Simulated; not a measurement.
# Zr_B (0) in a 54-atom cell of BP (F-43m), part 2 of 2

How does the lattice of BP (F-43m) respond to Zr_B at charge 0, and which states lie at the filling edge? The model is a cell of 54 host atoms with 1 B taken out and 1 Zr put in.

Plane-wave PAW DFT, r2SCAN; relaxation and single points of a defect supercell.

So far: Set-up; Geometry, r2SCAN.

## Step 3: Levels and charges at this geometry

Level of this step: plane-wave PAW DFT, r2SCAN; single point of a neutral defect supercell on the structure relaxed with r2SCAN; PAW set soft_1.

This run also reports how far each state near the gap is spread, and the spin density at the nuclei.

File q0_M1.point/input.yaml:

```yaml
crystal:
  checkpoint: "../q0_M1.relax.run"
  host: checkpoint
basis:
  ecutwfc: 500
  xc_grid: 2
hamiltonian:
  xc: r2scan
  pseudopotentials: { kind: paw, paw: { folder: soft_1 } }
kpoints:
  mp_grid: { grid: [2, 2, 2], shift: [0.5, 0.5, 0.5] }
magnetization:
  spin_polarized: true
  initial_magnetization: 1
  spin_locking: { lock_magnetization: hard }
scf:
  occupations: { method: fixed }
  max_iter: 80
output:
  forces: true
  eigenvalues: true
  charged_corrections:
    epsilon: 9.31
    static_epsilon: 9.42
    defect_position: [0.666667, 0.333333, 0.666667]
  eigenstates: { localisation: true }
  populations: true
  efg: {}
  band_densities: [{ bands: [v1, v1] }, { bands: [c1, c1] }]
  write_density: true
  write_potential: true
  volumetric_format: npy
  elf: true
checkpoint:
  read: "../q0_M1.relax.run"
  write: "../q0_M1.point.run"
  compress: false
  write_wavefunctions: false
  write_every: 100000
```

Command:

```console
dft run input.yaml --threads 4 --pin off --max-ram 7536MiB --backend cpu --events-out ev --progress --plain --runs-dir out
```

Numbers of over 12 decimals in the logs are rounded to 6 here.

The log of the run:

```text
[...]
crystal.checkpoint: the structure is that of <dir>, a `relax` run, at its step 25: its result, under r2scan at a charge of 0 e; 54 atoms read, 0 with a starting moment; crystal.structure_sha256 for this input is
Zr: output.efg is read without spin–orbit coupling, which moves field gradients at and beside such atoms by some per cent and up to a factor of two; PAW files take it under magnetization.noncollinear and magnetization.spin_orbit
[...]
Crystal: 54 atoms, lattice volume = 630.129 Å³
Basis set: ecut = 500 eV, 16049 PW (Γ), exchange–correlation on 144×144×144 points (8 copies of the dense FFT grid, shifted against one another)
Bands: 167, of which v1, the nominal top of the filled ones, is band 113 counted from 1 (112 counted from 0)
Symmetry: 1 space group operations
[...]
k-points: 4 of 8 (time reversal used)
[...]
Stability of the state it starts from, as read at its close in the collinear treatment: not read, because the mixer in use, unlike msr1, does not test its closes by its own steps (another_mixer); its run was given moments
Starting moments: Σ|m| = 1 μB on 54 of 54 sites; this step starts from the density that it was given
[...]
SCF iter   1: F=—  HF=-28783.408477 eV  |F-HF|=—  |Δ(HF+E_count)|=         —  Δρ=2.49e-7 (↑2.49e-7 ↓2.49e-7)  dr2=1.18e-9  dr2_τ=9.60e-12  dr2_m=1.49e-12  M=1.000 μB ∫|m|=1.046 μB  β_m=1.20  ethr=1.67e-12  ⟨swp⟩=3.4  Hψ=3161  notcnv=0
[...]
SCF iter   2: F=-28783.408477 eV  HF=-28783.408477 eV  |F-HF|=3.24e-10  |Δ(HF+E_count)|=  2.40e-10  Δρ=1.87e-7 (↑1.87e-7 ↓1.87e-7)  dr2=6.45e-10  dr2_τ=5.36e-12  dr2_m=1.44e-13  M=1.000 μB ∫|m|=1.046 μB  ethr=1.00e-12  ⟨swp⟩=7.0  Hψ=5190  notcnv=0
SCF 1 converged in 2 iterations: F = -28783.408477 eV  dr2 = 6.45e-10
[...]
this state was not tested for a lower state beside it, because the mixer in use, unlike msr1, does not test its closes by its own steps (another_mixer; see scf.mixing.algorithm and scf.lower_state_search)
SCF converged after 2 iterations
Magnetization: 1.0000 μB (113.0000 up, 112.0000 down)
Absolute magnetization: 1.0482 μB (∫|ρ↑−ρ↓|, with the PAW one-centre terms)
[...]
Per-site moments (μB) at R_I (Å): [(0.00333479, 0.808206), (0.0036117, 0.795468), (0.0031454, 0.802375), [... 51 left out ...]
Free energy (F): -28783.408477 eV
[...]
Internal energy: -28783.408477 eV  (E = F + TS)
E sigma→0 (E₀):  -28783.408477 eV
Fermi energy:    11.272966 (↑ 11.293929, ↓ 9.657823) eV
[...]
--- Forces (eV/Å), atoms counted from 1 ---
  atom   1  B      0.00002569     0.00292483    -0.00536813
  atom   2  P     -0.00207662    -0.00741858     0.00472244
  [... 19 atoms left out ...]
  atom  22  P      0.00362316    -0.00415166     0.01195101
  [... 1 atom left out ...]
  atom  24  P      0.00739660     0.00835800    -0.00790781
  atom  25  B      0.00288616     0.00465815    -0.01087623
  [... 2 atoms left out ...]
  atom  28  P      0.00058807    -0.00345024     0.01397698
  [... 8 atoms left out ...]
  atom  37  B      0.00441032     0.00351175    -0.01273543
  [... 2 atoms left out ...]
  atom  40  P      0.00381705     0.00139969     0.01542380
  [... 2 atoms left out ...]
  atom  43  B     -0.00023879    -0.00100312     0.00228064
  [... 1 atom left out ...]
  atom  45  B     -0.00145391     0.00205552     0.00872935
  [... 1 atom left out ...]
  atom  47  Zr    -0.00192437     0.00099164     0.00208590
  [... 3 atoms left out ...]
  atom  51  B      0.00047527    -0.01269025    -0.00848616
  [... 3 atoms left out ...]
  max |Σ_I F_I| component: 2.24e-3 eV/Å
--- PAW observables at the nuclei: V_zz in 10²¹ V/m², potentials from the cell's mean, atoms counted from 1 ---
  [... 42 lines on atoms farther from the defect left out ...]
  atom  22  P  V_zz =    -7.764727   η = 0.7092   by run symmetry: allowed
            electrostatic potential = -1496.633308 V   contact ρ = 16084.270748 e/Å³   contact ρ_s (e/Å³): all electrons +0.013575, valence +0.020438
  [... 2 lines on atoms farther from the defect left out ...]
  atom  24  P  V_zz =    -4.378224   η = 0.0511   by run symmetry: allowed
[...]
atom  25  B  V_zz =    -0.152951   η = 0.3156   by run symmetry: allowed
[...]
atom  28  P  V_zz =    -8.114691   η = 0.6587   by run symmetry: allowed
[...]
atom  37  B  V_zz =    -0.153407   η = 0.3129   by run symmetry: allowed
[...]
atom  40  P  V_zz =    -8.112235   η = 0.6578   by run symmetry: allowed
[...]
atom  43  B  V_zz =    -0.094826   η = 0.0363   by run symmetry: allowed
[...]
atom  45  B  V_zz =    -0.397690   η = 0.2182   by run symmetry: allowed
[...]
atom  47  Zr V_zz =    +5.395278   η = 0.6911   by run symmetry: allowed
[...]
atom  51  B  V_zz =    -0.474788   η = 0.2350   by run symmetry: allowed
[...]
--- Band table (eV; the first three rows and the last of 8) ---
[...]
[... further k-points left out ...]
--- Löwdin populations: 54 sites ---
  site symbol       q [e]    m [muB]
     0      B      3.6412     0.0088
     1      P      4.2650     0.0085
  [... 19 atoms left out ...]
    21      P      4.4849     0.0140
  [... 1 atom left out ...]
    23      P      4.6284    -0.0033
    24      B      3.6307     0.0061
  [... 2 atoms left out ...]
    27      P      4.4914     0.0173
  [... 8 atoms left out ...]
    36      B      3.6307     0.0061
  [... 2 atoms left out ...]
    39      P      4.4915     0.0172
  [... 2 atoms left out ...]
    42      B      3.6326     0.0058
  [... 1 atom left out ...]
    44      B      3.6381     0.0122
  [... 1 atom left out ...]
    46     Zr     11.5805     0.2935
  [... 3 atoms left out ...]
    50      B      3.6365     0.0145
  [... 3 atoms left out ...]
  spilling = 0.008717 (of n_electrons = 225.000000)
--- Band densities, each state counted as filled ---
  window                                       electrons  max residual (eV)  cut levels
  bands: [v1, v1]                    1.000000 + 1.000000             6.7e-6           0
  bands: [c1, c1]                    1.000000 + 1.000000             9.6e-6           0
```

The job ended after 65 s (4 threads of Arm Neoverse V1, shared host; peak memory 3.1 GiB; 4.2 min of CPU time).

From eigenstates.tsv, first k-point; energies on the run's zero. The participation number counts the atoms that a state is spread over, of 54; bands count from 0.

```
spin  band  energy (eV)  occupation  participation  largest share on  share
down   106        8.313        1.00           44.2               B21   0.03
down   107        8.698        1.00           37.7               P24   0.07
down   108        8.821        1.00           34.1              Zr47   0.07
down   109        9.159        1.00           16.1               P22   0.17
down   110        9.608        1.00           31.8               P24   0.09
down   111        9.658        1.00           27.1              Zr47   0.12
down   112       11.252        0.00           29.7              Zr47   0.13
down   113       11.317        0.00           24.8              Zr47   0.15
down   114       11.475        0.00           41.6               P22   0.06
down   115       11.559        0.00           48.8              Zr47   0.05
down   116       11.694        0.00           45.2              Zr47   0.06
  up   107        8.677        1.00           37.6               P24   0.07
  up   108        8.792        1.00           33.4              Zr47   0.08
  up   109        9.106        1.00           16.7               P22   0.16
  up   110        9.580        1.00           32.8               P24   0.08
  up   111        9.614        1.00           28.6              Zr47   0.12
  up   112       11.104        1.00           22.0              Zr47   0.17
  up   113       11.220        0.00           19.7              Zr47   0.18
  up   114       11.430        0.00           39.6              Zr47   0.07
  up   115       11.522        0.00           50.3              Zr47   0.04
  up   116       11.631        0.00           43.4              Zr47   0.06
  up   117       11.742        0.00           48.0               P48   0.04
```

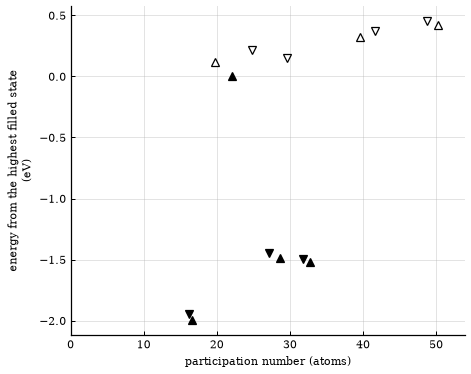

States next to the filling edge at the first k-point: energy against spread. Filled marks are occupied, open marks empty; triangles up and down are the spins.

Löwdin populations of the atoms near the centre, and their excess over far atoms of the same element, which can also hold differences between inequivalent host sites (the log counts sites from 0):

```
atom  distance from the centre (Å)  electrons  excess
Zr47                          1.02     11.581       -
 P24                          1.78      4.628   0.352
 P22                          2.37      4.485   0.208
 P28                          2.39      4.491   0.215
 P40                          2.39      4.491   0.215
 B25                          3.14      3.631  -0.010
 B37                          3.14      3.631  -0.010
 B43                          3.15      3.633  -0.008
```

The largest moments in the atoms' spheres: Zr47 0.12, P44 0.01, B41 0.01, B29 0.01, P26 0.01, P38 0.01 μB.

Isotropic hyperfine couplings from the contact spin densities (Fermi contact term with core polarisation, no dipolar part), the largest:

```
atom  isotope  distance from the centre (Å)  contact spin density (e/Å³)  A (MHz)
 P52      31P                          3.76                        0.388    104.1
 P10      31P                          3.76                        0.386    103.6
 P32      31P                          4.88                        0.323     86.7
  P2      31P                          4.88                        0.321     86.3
 P16      31P                          4.94                        0.184     49.4
 P20      31P                          4.88                        0.151     40.5
 P46      31P                          3.76                        0.147     39.4
 P30      31P                          3.78                        0.143     38.3
 P42      31P                          3.78                        0.142     38.2
 P34      31P                          4.94                        0.120     32.1
```

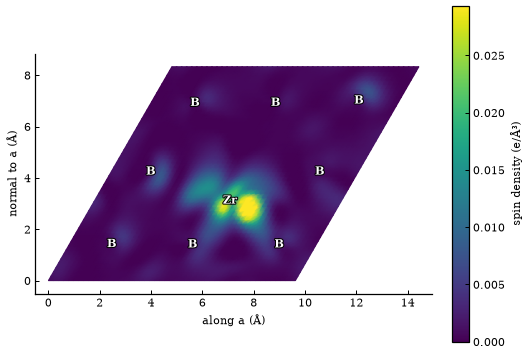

Spin density in the ac plane at fractional y = 0.333, through the centre, with atoms of B and Zr within 0.45 Å of it.

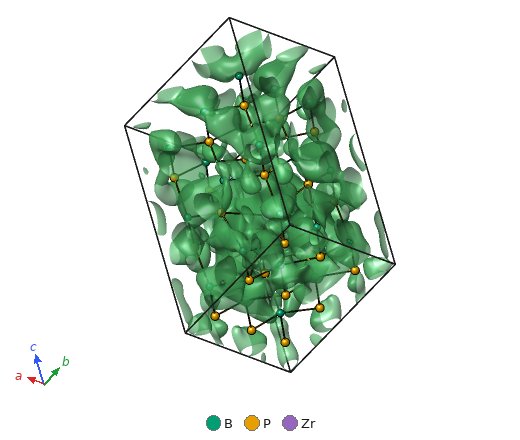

Surface of spin density = 0.0016 e/Å³, which holds about 70 % of the integral of its size.

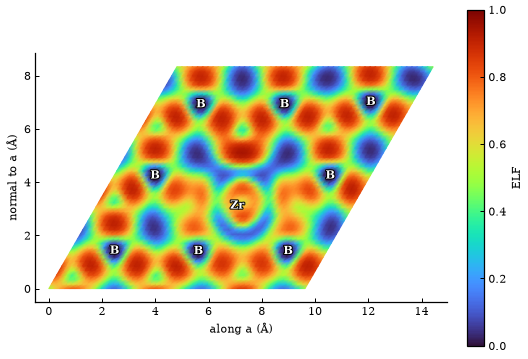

ELF in the ac plane at fractional y = 0.333, through the centre, with atoms of B and Zr within 0.45 Å of it. It is the smooth field of the valence electrons, not physical close to the nuclei.

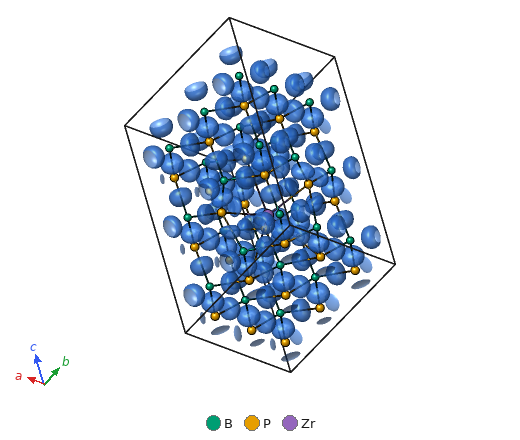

Surface of ELF = 0.85.

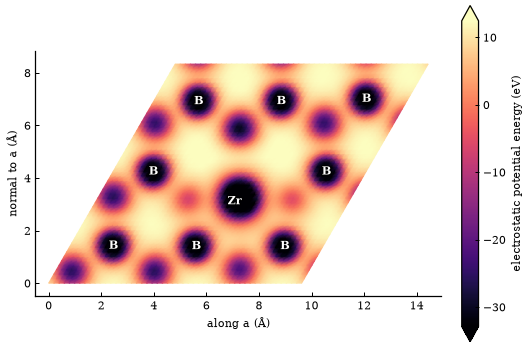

Electrostatic potential energy in the ac plane at fractional y = 0.333, through the centre, with atoms of B and Zr within 0.45 Å of it. With pseudopotentials it is smooth inside the atoms' cores, unlike the true potential.

From the caveats of place-levels on the r2SCAN run of this state at a 2×2×2 shifted mesh, each cut to its opening words:

- charge 0 (1 μB): filled levels lie above empty ones at the fixed electron count
- charge 0 (1 μB): flagged: stability check not made

## Step 4: Outcome

- charge: 0
- total moment: 1.00 μB, locked in the input
- energy gained in the first finished relaxation of this state as set up: 12.32 eV, from the randomly displaced start
- largest displacement from the ideal sites: 1.01 Å
- neighbours of Zr47: P 2.31, P 2.31, P 2.32, B 2.52, B 2.52, B 2.54 Å
- move of Zr47 off its site: 1.01 Å
- states at the filling edge: highest filled above lowest empty

At charge 0 the cell relaxes by 12.32 eV from its start (a figure that depends in part on that start) in its first finished relaxation; after the last one (r2SCAN) atoms stand up to 1.01 Å from the ideal sites. place-levels (r2SCAN) holds charge 0 at 1 μB, and puts (+1/0) at 1.37 eV and (0/−1) at 1.48 eV above the valence top, with a gap of 1.41 eV. The energy fell by 12.320 eV from the randomly displaced start; against the sites as typed, Zr47 ends farthest off, by 1.01 Å, once the mean shift is taken out. Zr47 ends 1.02 Å from where it was put, so the defect's name tells the start alone. Under r2SCAN at a 2×2×2 shifted mesh, the highest filled level lies above the lowest empty one, over k-points or spin channels, which fixed occupations don't describe. Under r2SCAN the spin or a carrier reads as spread out; as far as it is, those hyperfine couplings shrink as the cell grows and aren't those of a centre alone. Limits: r2SCAN makes the gap too small and tends to spread out bound carriers.

[Logs are printed without paths, hosts, clocks, repeated set-up lines and the standing remarks that a program may print on its own settings, such as how far it seeks lower states.]

[Hosts, paths, dates, database ids (printed as entryN), source tags and the programs' standing remarks are cut or masked in the printed files.]

[A defect's name tells the site on which it was built; relaxed atoms can leave that site.]

[For some hosts the program warned that the k-mesh of the response run may be too coarse for force constants and the static dielectric constant; such warnings are not shown here.]
